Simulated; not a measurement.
# BH2O (doublet): PBE, BLYP, r2SCAN, B97M-V, PBE0, B3LYP, wB97M-V, B2PLYP over vertical spin and charge gaps, def2-QZVPP

How well do these functionals follow the top wave-function level for BH2O (doublet) over vertical spin and charge gaps?

The runs use an electronic-structure code, Gaussian basis; def2-QZVPP, all electrons in the functionals, frozen cores in the correlation of double hybrids and RPA.

Plan: PBE, BLYP, r2SCAN, B97M-V, PBE0, B3LYP, wB97M-V, B2PLYP, at charge 0, doublet; charge 0, quartet; charge 1, singlet; charge 1, triplet.

2 further runs of the same task are left out: 2 set aside as unsound or not needed.

**1. The geometry**

The geometry is a PBE0/def2-TZVP stationary point (not a proven minimum).

4 atoms, charge 0, spin multiplicity 2.

Atoms are counted from 1 here; the program's logs count them from 0.

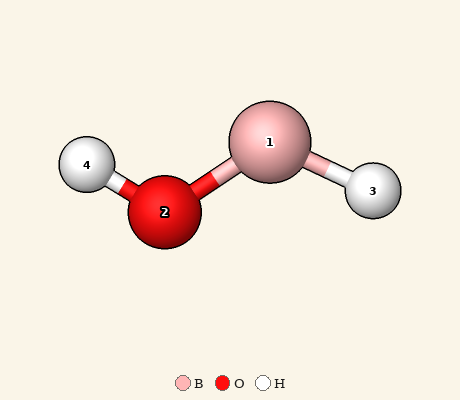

The structure; boron pink, oxygen red, hydrogen white; atoms are numbered from 1 in the order of the file.

No dispersion term is added; B97M-V, wB97M-V hold VV10 nonlocal correlation. B3LYP takes the VWN-RPA correlation.

The geometry shown and the zero of energy belong to the point charge 0, doublet. The yardstick, UCCSD(T), and other wave-function levels (R restricted, U unrestricted, valence and pair active spaces) come from earlier runs.

**2. PBE, charge 0, doublet**

Input file in.yaml:

```yaml
crystal:
  periodic: [false, false, false]
  atoms:
    - {symbol: B, position_ang: [0.000000, -0.238444, 0.741561]}
    - {symbol: O, position_ang: [0.000000, 0.160716, -0.530327]}
    - {symbol: H, position_ang: [0.000000, 0.558957, 1.639208]}
    - {symbol: H, position_ang: [0.000000, -0.552553, -1.174989]}
basis:
  gaussian: {orbitals: "def2-QZVPP.json"}
magnetization: {spin_polarized: true, initial_magnetization: 1}
hamiltonian: {xc: {name: PBE}}
output: {orbitals: {seedname: orbitals}}
```

On the command line:

```
> dft run in.yaml --threads 1 --pin off --events-out ev --progress --plain --max-ram 2393MiB
```

The program printed, cut to the lines that bear on the results:

```text
Functional definition: PBE
  name "PBE"
  cite "Perdew, Burke & Ernzerhof, Phys. Rev. Lett. 77, 3865 (1996) doi:10.1103/PhysRevLett.77.3865"
  parent pbe
[...]
503 factors; their error is unknown
[...]
mean field -2752.70984338 eV, -101.1602208904 hartree, gradient 2.0e-5 eV, S^2 0.752111; 0 other end points of the search recorded, 0 dependent functions left out
reference -2752.70988704 eV, -101.1602224951 hartree; 8, 7 occupied and 166, 167 virtual orbitals, 503 factors
Total energy: -2752.70988704 eV, -101.1602224951 hartree
```

It took 2.1 s on 1 thread of Arm Neoverse V2, shared host.

From the report: ⟨S²⟩ of the determinant 0.752 (pure doublet: 0.75).

**3. PBE, charge 0, quartet**

in.yaml: that of step 2 with these lines changed.

```diff
@@ -9,3 +9,3 @@
   gaussian: {orbitals: "def2-QZVPP.json"}
-magnetization: {spin_polarized: true, initial_magnetization: 1}
+magnetization: {spin_polarized: true, initial_magnetization: 3}
 hamiltonian: {xc: {name: PBE}}
```

Same command.

The program printed, cut to the lines that bear on the results:

```text
Functional definition: PBE
  name "PBE"
  cite "Perdew, Burke & Ernzerhof, Phys. Rev. Lett. 77, 3865 (1996) doi:10.1103/PhysRevLett.77.3865"
  parent pbe
[...]
503 factors; their error is unknown
[...]
mean field -2745.42034495 eV, -100.8923367643 hartree, gradient 7.9e-6 eV, S^2 3.752765; 14 other end points of the search recorded, 0 dependent functions left out
reference -2745.42039162 eV, -100.8923384793 hartree; 9, 6 occupied and 165, 168 virtual orbitals, 503 factors
Total energy: -2745.42039162 eV, -100.8923384793 hartree
```

Run time: 20 s. Hardware: 1 thread of Arm Neoverse V2, shared host; peak memory 0.27 GiB.

From the report: ⟨S²⟩ of the determinant 3.753 (pure quartet: 3.75).

From charge 0, doublet: +7.289 eV.

**4. PBE, charge 1, singlet**

in.yaml: that of step 3 with these lines changed.

```diff
@@ -9,3 +9,3 @@
   gaussian: {orbitals: "def2-QZVPP.json"}
-magnetization: {spin_polarized: true, initial_magnetization: 3}
+total_charge: 1
 hamiltonian: {xc: {name: PBE}}
```

Launched as before.

The program printed, cut to the lines that bear on the results:

```text
Functional definition: PBE
  name "PBE"
  cite "Perdew, Burke & Ernzerhof, Phys. Rev. Lett. 77, 3865 (1996) doi:10.1103/PhysRevLett.77.3865"
  parent pbe
[...]
503 factors; their error is unknown
[...]
mean field -2744.31994345 eV, -100.8518977550 hartree, gradient 1.7e-5 eV, S^2 0.000000; 0 other end points of the search recorded, 0 dependent functions left out
reference -2744.31997205 eV, -100.8518988058 hartree; 7, 7 occupied and 167, 167 virtual orbitals, 503 factors
Total energy: -2744.31997205 eV, -100.8518988058 hartree
```

It took 1.3 s on 1 thread of Arm Neoverse V2, shared host.

From charge 0, doublet: +8.390 eV.

**5. PBE, charge 1, triplet**

in.yaml: that of step 4 with these lines changed.

```diff
@@ -10,2 +10,3 @@
 total_charge: 1
+magnetization: {spin_polarized: true, initial_magnetization: 2}
 hamiltonian: {xc: {name: PBE}}
```

Same command.

The program printed, cut to the lines that bear on the results:

```text
Functional definition: PBE
  name "PBE"
  cite "Perdew, Burke & Ernzerhof, Phys. Rev. Lett. 77, 3865 (1996) doi:10.1103/PhysRevLett.77.3865"
  parent pbe
[...]
503 factors; their error is unknown
[...]
mean field -2738.95002172 eV, -100.6545567710 hartree, gradient 1.7e-5 eV, S^2 2.004502; 13 other end points of the search recorded, 0 dependent functions left out
reference -2738.95005533 eV, -100.6545580063 hartree; 8, 6 occupied and 166, 168 virtual orbitals, 503 factors
Total energy: -2738.95005533 eV, -100.6545580063 hartree
```

It took 14 s on 1 thread of Arm Neoverse V2, shared host; peak memory 0.27 GiB.

From the report: ⟨S²⟩ of the determinant 2.005 (pure triplet: 2.00).

From charge 0, doublet: +13.760 eV.

**6. BLYP, charge 0, doublet**

in.yaml: that of step 5 with these lines changed.

```diff
@@ -9,5 +9,3 @@
   gaussian: {orbitals: "def2-QZVPP.json"}
-total_charge: 1
-magnetization: {spin_polarized: true, initial_magnetization: 2}
-hamiltonian: {xc: {name: PBE}}
-output: {orbitals: {seedname: orbitals}}
+magnetization: {spin_polarized: true, initial_magnetization: 1}
+hamiltonian: {xc: {name: BLYP}}
```

Launched as before.

The program printed, cut to the lines that bear on the results:

```text
Functional definition: BLYP
  name "BLYP"
  cite "Becke, Phys. Rev. A 38, 3098 (1988) doi:10.1103/PhysRevA.38.3098"
  cite "Lee, Yang & Parr, Phys. Rev. B 37, 785 (1988) doi:10.1103/PhysRevB.37.785"
[...]
503 factors; their error is unknown
[...]
mean field -2755.51795823 eV, -101.2634172077 hartree, gradient 5.6e-5 eV, S^2 0.751646; 0 other end points of the search recorded, 0 dependent functions left out
reference -2755.51824172 eV, -101.2634276259 hartree; 8, 7 occupied and 166, 167 virtual orbitals, 503 factors
Total energy: -2755.51824172 eV, -101.2634276259 hartree
```

Wall time 2.9 s (1 thread of Arm Neoverse V2, shared host).

From the report: ⟨S²⟩ of the determinant 0.752 (pure doublet: 0.75).

**7. BLYP, charge 0, quartet**

in.yaml: that of step 6 with these lines changed.

```diff
@@ -9,3 +9,3 @@
   gaussian: {orbitals: "def2-QZVPP.json"}
-magnetization: {spin_polarized: true, initial_magnetization: 1}
+magnetization: {spin_polarized: true, initial_magnetization: 3}
 hamiltonian: {xc: {name: BLYP}}
```

Same command.

The program printed, cut to the lines that bear on the results:

```text
Functional definition: BLYP
  name "BLYP"
  cite "Becke, Phys. Rev. A 38, 3098 (1988) doi:10.1103/PhysRevA.38.3098"
  cite "Lee, Yang & Parr, Phys. Rev. B 37, 785 (1988) doi:10.1103/PhysRevB.37.785"
[...]
503 factors; their error is unknown
[...]
mean field -2748.05414054 eV, -100.9891269668 hartree, gradient 4.4e-5 eV, S^2 3.753075; 13 other end points of the search recorded, 0 dependent functions left out
reference -2748.05442013 eV, -100.9891372415 hartree; 9, 6 occupied and 165, 168 virtual orbitals, 503 factors
Total energy: -2748.05442013 eV, -100.9891372415 hartree
```

It took 23 s on 1 thread of Arm Neoverse V2, shared host; peak memory 0.27 GiB.

From the report: ⟨S²⟩ of the determinant 3.753 (pure quartet: 3.75).

From charge 0, doublet: +7.464 eV.

**8. BLYP, charge 1, singlet**

in.yaml: that of step 7 with these lines changed.

```diff
@@ -9,3 +9,3 @@
   gaussian: {orbitals: "def2-QZVPP.json"}
-magnetization: {spin_polarized: true, initial_magnetization: 3}
+total_charge: 1
 hamiltonian: {xc: {name: BLYP}}
```

The command is unchanged.

The program printed, cut to the lines that bear on the results:

```text
Functional definition: BLYP
  name "BLYP"
  cite "Becke, Phys. Rev. A 38, 3098 (1988) doi:10.1103/PhysRevA.38.3098"
  cite "Lee, Yang & Parr, Phys. Rev. B 37, 785 (1988) doi:10.1103/PhysRevB.37.785"
[...]
503 factors; their error is unknown
[...]
mean field -2747.24553353 eV, -100.9594112072 hartree, gradient 1.8e-5 eV, S^2 0.000000; 0 other end points of the search recorded, 0 dependent functions left out
reference -2747.24576398 eV, -100.9594196764 hartree; 7, 7 occupied and 167, 167 virtual orbitals, 503 factors
Total energy: -2747.24576398 eV, -100.9594196764 hartree
```

Run time: 1.5 s. Hardware: 1 thread of Arm Neoverse V2, shared host.

From charge 0, doublet: +8.272 eV.

**9. BLYP, charge 1, triplet**

in.yaml: that of step 8 with these lines changed.

```diff
@@ -10,2 +10,3 @@
 total_charge: 1
+magnetization: {spin_polarized: true, initial_magnetization: 2}
 hamiltonian: {xc: {name: BLYP}}
```

Launched as before.

The program printed, cut to the lines that bear on the results:

```text
Functional definition: BLYP
  name "BLYP"
  cite "Becke, Phys. Rev. A 38, 3098 (1988) doi:10.1103/PhysRevA.38.3098"
  cite "Lee, Yang & Parr, Phys. Rev. B 37, 785 (1988) doi:10.1103/PhysRevB.37.785"
[...]
503 factors; their error is unknown
[...]
mean field -2741.84093967 eV, -100.7607960462 hartree, gradient 2.1e-5 eV, S^2 2.004756; 12 other end points of the search recorded, 0 dependent functions left out
reference -2741.84117719 eV, -100.7608047750 hartree; 8, 6 occupied and 166, 168 virtual orbitals, 503 factors
Total energy: -2741.84117719 eV, -100.7608047750 hartree
```

Run time: 16 s. Hardware: 1 thread of Arm Neoverse V2, shared host; peak memory 0.25 GiB.

From the report: ⟨S²⟩ of the determinant 2.005 (pure triplet: 2.00).

From charge 0, doublet: +13.677 eV.

**10. r2SCAN, charge 0, doublet**

in.yaml: that of step 9 with these lines changed.

```diff
@@ -9,4 +9,3 @@
   gaussian: {orbitals: "def2-QZVPP.json"}
-total_charge: 1
-magnetization: {spin_polarized: true, initial_magnetization: 2}
-hamiltonian: {xc: {name: BLYP}}
+magnetization: {spin_polarized: true, initial_magnetization: 1}
+hamiltonian: {xc: {name: r2SCAN}}
```

Same command.

The program printed, cut to the lines that bear on the results:

```text
Functional definition: r2SCAN
  name "r2SCAN"
  cite "Furness, Kaplan, Ning, Perdew & Sun, J. Phys. Chem. Lett. 11, 8208 (2020) doi:10.1021/acs.jpclett.0c02405"
  cite "Furness, Kaplan, Ning, Perdew & Sun, J. Phys. Chem. Lett. 11, 9248 (2020) doi:10.1021/acs.jpclett.0c03077"
  parent r2scan
[...]
503 factors; their error is unknown
[...]
mean field -2754.63193547 eV, -101.2308564720 hartree, gradient 5.1e-5 eV, S^2 0.753210; 0 other end points of the search recorded, 0 dependent functions left out
reference -2754.63195183 eV, -101.2308570730 hartree; 8, 7 occupied and 166, 167 virtual orbitals, 503 factors
Total energy: -2754.63195183 eV, -101.2308570730 hartree
```

Run time: 3.9 s. Hardware: 1 thread of Arm Neoverse V2, shared host.

From the report: ⟨S²⟩ of the determinant 0.753 (pure doublet: 0.75).

**11. r2SCAN, charge 0, quartet**

in.yaml: that of step 10 with these lines changed.

```diff
@@ -9,3 +9,3 @@
   gaussian: {orbitals: "def2-QZVPP.json"}
-magnetization: {spin_polarized: true, initial_magnetization: 1}
+magnetization: {spin_polarized: true, initial_magnetization: 3}
 hamiltonian: {xc: {name: r2SCAN}}
```

The command is unchanged.

The program printed, cut to the lines that bear on the results:

```text
Functional definition: r2SCAN
  name "r2SCAN"
  cite "Furness, Kaplan, Ning, Perdew & Sun, J. Phys. Chem. Lett. 11, 8208 (2020) doi:10.1021/acs.jpclett.0c02405"
  cite "Furness, Kaplan, Ning, Perdew & Sun, J. Phys. Chem. Lett. 11, 9248 (2020) doi:10.1021/acs.jpclett.0c03077"
  parent r2scan
[...]
503 factors; their error is unknown
[...]
mean field -2747.30374012 eV, -100.9615502600 hartree, gradient 1.6e-5 eV, S^2 3.755347; 11 other end points of the search recorded, 0 dependent functions left out
reference -2747.30375899 eV, -100.9615509534 hartree; 9, 6 occupied and 165, 168 virtual orbitals, 503 factors
Total energy: -2747.30375899 eV, -100.9615509534 hartree
```

Run time: 34 s. Hardware: 1 thread of Arm Neoverse V2, shared host; peak memory 0.35 GiB.

From the report: ⟨S²⟩ of the determinant 3.755 (pure quartet: 3.75).

From charge 0, doublet: +7.328 eV.

**12. r2SCAN, charge 1, singlet**

in.yaml: that of step 11 with these lines changed.

```diff
@@ -9,3 +9,3 @@
   gaussian: {orbitals: "def2-QZVPP.json"}
-magnetization: {spin_polarized: true, initial_magnetization: 3}
+total_charge: 1
 hamiltonian: {xc: {name: r2SCAN}}
```

Same command.

The program printed, cut to the lines that bear on the results:

```text
Functional definition: r2SCAN
  name "r2SCAN"
  cite "Furness, Kaplan, Ning, Perdew & Sun, J. Phys. Chem. Lett. 11, 8208 (2020) doi:10.1021/acs.jpclett.0c02405"
  cite "Furness, Kaplan, Ning, Perdew & Sun, J. Phys. Chem. Lett. 11, 9248 (2020) doi:10.1021/acs.jpclett.0c03077"
  parent r2scan
[...]
503 factors; their error is unknown
[...]
mean field -2746.08274962 eV, -100.9166796867 hartree, gradient 7.5e-6 eV, S^2 0.000000; 0 other end points of the search recorded, 0 dependent functions left out
reference -2746.08275772 eV, -100.9166799844 hartree; 7, 7 occupied and 167, 167 virtual orbitals, 503 factors
Total energy: -2746.08275772 eV, -100.9166799844 hartree
```

It took 2.1 s on 1 thread of Arm Neoverse V2, shared host.

From charge 0, doublet: +8.549 eV.

**13. r2SCAN, charge 1, triplet**

in.yaml: that of step 12 with these lines changed.

```diff
@@ -10,2 +10,3 @@
 total_charge: 1
+magnetization: {spin_polarized: true, initial_magnetization: 2}
 hamiltonian: {xc: {name: r2SCAN}}
```

The command is unchanged.

The program printed, cut to the lines that bear on the results:

```text
Functional definition: r2SCAN
  name "r2SCAN"
  cite "Furness, Kaplan, Ning, Perdew & Sun, J. Phys. Chem. Lett. 11, 8208 (2020) doi:10.1021/acs.jpclett.0c02405"
  cite "Furness, Kaplan, Ning, Perdew & Sun, J. Phys. Chem. Lett. 11, 9248 (2020) doi:10.1021/acs.jpclett.0c03077"
  parent r2scan
[...]
503 factors; their error is unknown
[...]
mean field -2740.82179084 eV, -100.7233430176 hartree, gradient 1.2e-5 eV, S^2 2.013780; 11 other end points of the search recorded, 0 dependent functions left out
reference -2740.82180209 eV, -100.7233434311 hartree; 8, 6 occupied and 166, 168 virtual orbitals, 503 factors
Total energy: -2740.82180209 eV, -100.7233434311 hartree
```

Wall time 29 s (1 thread of Arm Neoverse V2, shared host); peak memory 0.29 GiB.

From the report: ⟨S²⟩ of the determinant 2.014 (pure triplet: 2.00).

From charge 0, doublet: +13.810 eV.

[end of part 1 of 3]
